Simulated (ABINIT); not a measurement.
## SrCl₂: optical-spectrum calculation (part 1 of 2)

The run: optical-spectrum calculation of SrCl₂ (Fm-3m, 3 atoms in the cell). Method and program: Kohn-Sham DFT of a periodic cell, PBEsol, PseudoDojo NC SR PBEsol v0.4.1 standard, no spin polarisation (ABINIT 10.8.3).

The structure derives from an entry of the Crystallography Open Database.

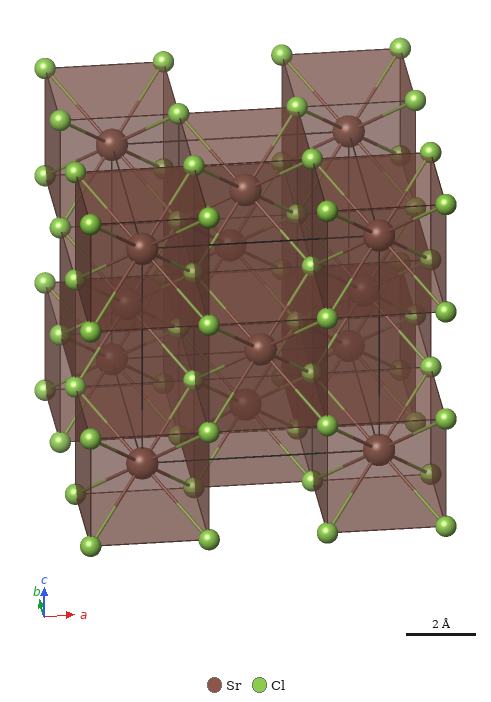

*The input geometry (polyhedral view of the cell 4 times as large as that of the calculation, set on its symmetry axes, seen at an oblique angle; polyhedra are completed across the faces of the cell).*

### The input
```
# Datasets
ndtset 3

# Pseudopotentials
pp_dirpath "./"
pseudos "Sr.upf, Cl.upf"

# Structure
acell 3*1.0 Angstrom
rprim
     0.0000000000     3.4883500000     3.4883500000
     3.4883500000     0.0000000000     3.4883500000
     3.4883500000     3.4883500000     0.0000000000
ntypat 2
znucl 38 17
natom 3
typat 1 2 2
xred
            0.0            0.0            0.0
            3/4            3/4            3/4
            1/4            1/4            1/4

# Plane-wave basis
ecut 28.0

# k points
ngkpt 6 6 6
nshiftk 4
shiftk
     0.5000000000     0.5000000000     0.5000000000
     0.5000000000     0.0000000000     0.0000000000
     0.0000000000     0.5000000000     0.0000000000
     0.0000000000     0.0000000000     0.5000000000
istwfk *1

# Exchange and correlation
ixc -116133

# Bands and occupations
occopt 1

# SCF cycle
nstep 80
diemac 6.0

# Output
iomode 3
prteig 0
prtebands 0

# Dataset 1: ground state
nband1 12
tolvrs1 1.0e-12
prtden1 1
prtwf1 0
kptopt1 1

# Dataset 2: empty bands at fixed density
iscf2 -2
getden2 1
nband2 22
nbdbuf2 4
tolwfr2 1.0e-12
nstep2 120
prtden2 0
kptopt2 1

# Dataset 3: wave functions and velocity matrix elements in the full zone
optdriver3 8
wfk_task3 "wfk_optics_fullbz"
getwfk3 2
nband3 18
kptopt3 1
prtevk3 1
inclvkb3 2
```

### File optic.abi
```
&FILES
 ddkfile_1 = 'runo_DS3_1_EVK.nc',
 ddkfile_2 = 'runo_DS3_2_EVK.nc',
 ddkfile_3 = 'runo_DS3_3_EVK.nc',
 wfkfile = 'runo_DS3_WFK.nc'
/
&PARAMETERS
 broadening = 0.005512,
 domega = 0.002,
 maxomega = 0.8,
 scissor = 0.018375,
 tolerance = 0.002
/
&COMPUTATIONS
 num_lin_comp = 1,
 lin_comp = 11,
 num_nonlin_comp = 0
/
```

Command:
```bash
abinit run.abi > log 2>&1
optic optic.abi > optic.log 2>&1
```

### Output
```
.Version 10.8.3 of ABINIT
 DATASET    1 : space group Fm -3 m (#225); Bravais cF (face-center cubic)
================================================================================
 Values of the parameters that define the memory need for DATASET  1.
     intxc =       0    ionmov =       0      iscf =       7    lmnmax =       6
     lnmax =       6     mgfft =      48  mpssoang =       3    mqgrid =    3001
     natom =       3  nloc_mem =       1    nspden =       1   nspinor =       1
    nsppol =       1      nsym =      48    n1xccc =    2501    ntypat =       2
    occopt =       1   xclevel =       2
       mpw =        4070          nfft =      110592          nkpt =          28
================================================================================
================================================================================

 DATASET    2 : space group Fm -3 m (#225); Bravais cF (face-center cubic)
================================================================================
 Values of the parameters that define the memory need for DATASET  2.
     intxc =       0    ionmov =       0      iscf =      -2    lmnmax =       6
     lnmax =       6     mgfft =      48  mpssoang =       3    mqgrid =    3001
     natom =       3  nloc_mem =       1    nspden =       1   nspinor =       1
    nsppol =       1      nsym =      48    n1xccc =    2501    ntypat =       2
    occopt =       1   xclevel =       2
       mpw =        4070          nfft =      110592          nkpt =          28
================================================================================
================================================================================

 DATASET    3 : space group Fm -3 m (#225); Bravais cF (face-center cubic)
================================================================================
 Values of the parameters that define the memory need for DATASET  3.
     intxc =       0    ionmov =       0      iscf =       7    lmnmax =       6
     lnmax =       6     mgfft =      48  mpssoang =       3    mqgrid =    3001
     natom =       3  nloc_mem =       1    nspden =       1   nspinor =       1
    nsppol =       1      nsym =      48    n1xccc =    2501    ntypat =       2
    occopt =       1   xclevel =       2
       mpw =        4070          nfft =      110592          nkpt =          28
================================================================================
================================================================================

--------------------------------------------------------------------------------
------------- Echo of variables that govern the present computation ------------
--------------------------------------------------------------------------------
 -outvars: echo values of preprocessed input variables --------
            acell      1.8897261259E+00  1.8897261259E+00  1.8897261259E+00 Bohr
              amu      8.76200000E+01  3.54527000E+01
           diemac      6.00000000E+00
             ecut      2.80000000E+01 Hartree
           getden1          0
           getden2          1
           getden3          0
           getwfk1          0
           getwfk2          0
           getwfk3          2
             iscf1          7
             iscf2         -2
             iscf3          7
              ixc     -116133
           jdtset        1    2    3
         kptrlatt        6   -6    6     -6    6    6     -6   -6    6
          kptrlen      7.91043136E+01
            natom           3
            nband1         12
            nband2         22
            nband3         18
           nbdbuf1          0
           nbdbuf2          4
           nbdbuf3          0
           ndtset           3
            ngfft          48      48      48
             nkpt          28
            nstep1         80
            nstep2        120
            nstep3         80
             nsym          48
           ntypat           2
        optdriver1          0
        optdriver2          0
        optdriver3          8
           prtden1          1
           prtden2          0
           prtden3          1
        prtebands           0
           prteig           0
           prtevk1          0
           prtevk2          0
           prtevk3          1
            prtwf1          0
            prtwf2          1
            prtwf3          1
            rprim      0.0000000000E+00  3.4883500000E+00  3.4883500000E+00
                       3.4883500000E+00  0.0000000000E+00  3.4883500000E+00
                       3.4883500000E+00  3.4883500000E+00  0.0000000000E+00
           shiftk      5.00000000E-01  5.00000000E-01  5.00000000E-01
          spgroup         225
           tolvrs1     1.00000000E-12
           tolvrs2     0.00000000E+00
           tolvrs3     0.00000000E+00
           tolwfr1     0.00000000E+00
           tolwfr2     1.00000000E-12
           tolwfr3     0.00000000E+00
            typat      1  2  2
         wfk_task1          0
         wfk_task2          0
         wfk_task3          7
           xangst      0.0000000000E+00  0.0000000000E+00  0.0000000000E+00
                       5.2325250000E+00  5.2325250000E+00  5.2325250000E+00
                       1.7441750000E+00  1.7441750000E+00  1.7441750000E+00
            xcart      0.0000000000E+00  0.0000000000E+00  0.0000000000E+00
                       9.8880391970E+00  9.8880391970E+00  9.8880391970E+00
                       3.2960130657E+00  3.2960130657E+00  3.2960130657E+00
             xred      0.0000000000E+00  0.0000000000E+00  0.0000000000E+00
                       7.5000000000E-01  7.5000000000E-01  7.5000000000E-01
                       2.5000000000E-01  2.5000000000E-01  2.5000000000E-01
            znucl       38.00000   17.00000

================================================================================

 chkinp: Checking input parameters for consistency, jdtset=   1.

 chkinp: Checking input parameters for consistency, jdtset=   2.

 chkinp: Checking input parameters for consistency, jdtset=   3.

================================================================================
== DATASET  1 ==================================================================

--- !DatasetInfo
iteration_state: {dtset: 1, }
dimensions: {natom: 3, nkpt: 28, mband: 12, nsppol: 1, nspinor: 1, nspden: 1, mpw: 4070, }
cutoff_energies: {ecut:  28.0, pawecutdg:  -1.0, }
electrons: {nelect:   2.40000000E+01, charge:   0.00000000E+00, occopt:   1.00000000E+00, tsmear:   1.00000000E-02, }
meta: {optdriver: 0, ionmov: 0, optcell: 0, iscf: 7, paral_kgb: 0, }
...

 Real(R)+Recip(G) space primitive vectors, cartesian coordinates (Bohr,Bohr^-1):
 R(1)=  0.0000000  6.5920261  6.5920261  G(1)= -0.0758492  0.0758492  0.0758492
 R(2)=  6.5920261  0.0000000  6.5920261  G(2)=  0.0758492 -0.0758492  0.0758492
 R(3)=  6.5920261  6.5920261  0.0000000  G(3)=  0.0758492  0.0758492 -0.0758492
 Unit cell volume ucvol=  5.7291047E+02 bohr^3
 Angles (23,13,12)=  6.00000000E+01  6.00000000E+01  6.00000000E+01 degrees

 getcut: wavevector=  0.0000  0.0000  0.0000  ngfft=  48  48  48
         ecut(hartree)=     28.000   => boxcut(ratio)=   2.16154

--- Pseudopotential description ------------------------------------------------
- pspini: atom type   1  psp file is ./Sr.upf
  38.00000  10.00000  180301                  znucl, zion, pspdat
12 -116133 2 -1 1834                          pspcod,pspxc,lmax,lloc,mmax
     nproj     2     2     2

- pspini: atom type   2  psp file is ./Cl.upf
  17.00000   7.00000  180301                  znucl, zion, pspdat
12 -116133 2 -1 1028                          pspcod,pspxc,lmax,lloc,mmax
     nproj     2     2     2

   7.28998052E+02                                ecore*ucvol(ha*bohr**3)
--------------------------------------------------------------------------------

================================================================================

--- !BeginCycle
iteration_state: {dtset: 1, }
solver: {iscf: 7, nstep: 80, nline: 4, wfoptalg: 0, }
tolerances: {tolvrs: 1.00E-12, }
...

     iter   Etot(hartree)      deltaE(h)  residm     vres2
 ETOT  1  -67.167003901321    -6.717E+01 4.296E-02 7.791E+01
 ETOT  2  -67.189853668259    -2.285E-02 1.619E-06 1.951E+01
 ETOT  3  -67.193284651640    -3.431E-03 3.309E-05 3.110E-01
 ETOT  4  -67.193298329164    -1.368E-05 5.996E-07 2.734E-02
 ETOT  5  -67.193298768159    -4.390E-07 1.069E-09 1.953E-03
 ETOT  6  -67.193298845497    -7.734E-08 2.029E-10 3.025E-05
 ETOT  7  -67.193298846725    -1.228E-09 5.338E-12 8.768E-07
 ETOT  8  -67.193298846786    -6.064E-11 2.946E-12 9.250E-09
 ETOT  9  -67.193298846783     2.487E-12 2.710E-14 3.487E-11
 ETOT 10  -67.193298846785    -1.620E-12 1.150E-17 8.089E-13

 At SCF step   10       vres2   =  8.09E-13 < tolvrs=  1.00E-12 =>converged.

 Cartesian components of stress tensor (hartree/bohr^3)
  sigma(1 1)=  4.37256634E-05  sigma(3 2)=  0.00000000E+00
  sigma(2 2)=  4.37256634E-05  sigma(3 1)=  0.00000000E+00
  sigma(3 3)=  4.37256634E-05  sigma(2 1)=  0.00000000E+00
```

Run time: the ABINIT run behind this (3 atoms in its input) took 3.1 min on one thread of Arm Neoverse V2. The host was shared, so the time is rough.
